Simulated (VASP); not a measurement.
# LaRuSi₃: density of states

LaRuSi₃ in the tetragonal space group I4mm; a = 4.237 Å and c = 9.964 Å. Calculated in VASP with the SCAN functional (9 × 9 × 9 k-points). Zero is the Fermi level.

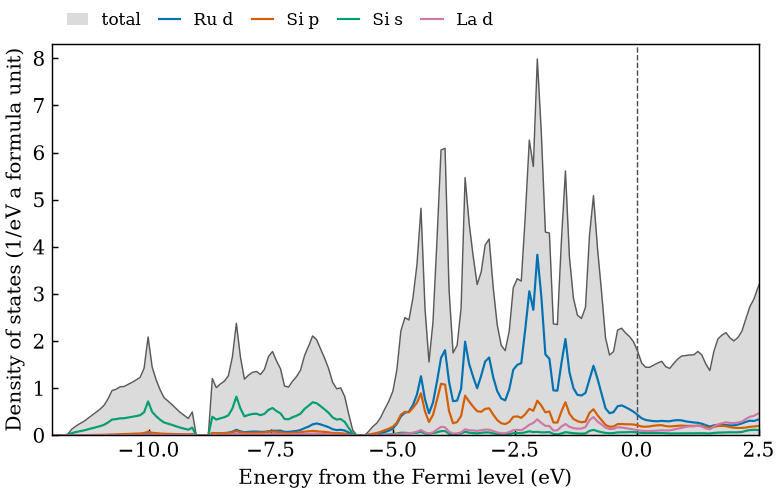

The density of states at the Fermi level is 1.8 per eV and formula unit. From about −5.5 eV up to zero the filled states follow one another without a break and hold 17 electrons a formula unit; taken together they are mainly Ru d (about 35 %). The next group, from −8.7 to −5.8 eV, holds 4 electrons: mainly Si s (about 35 %). The next group, from −11.7 to −9.1 eV, holds 2 electrons. The run's other 14 electrons a formula unit lie deeper. Shares are parts of the total, and like the curves by orbital they count only what lies inside spheres round the atoms. Spin–orbit coupling isn't included. SCAN puts the empty La 4f states 2 to 3 eV too low.

Measured cost: 76 s on 4 MPI ranks of Intel Xeon 6975P-C (Granite Rapids), shared host (VASP, SCF and DOS, SCAN, LaSi3Ru, 5 atoms, k-mesh 9×9×9, cutoff 400 eV).
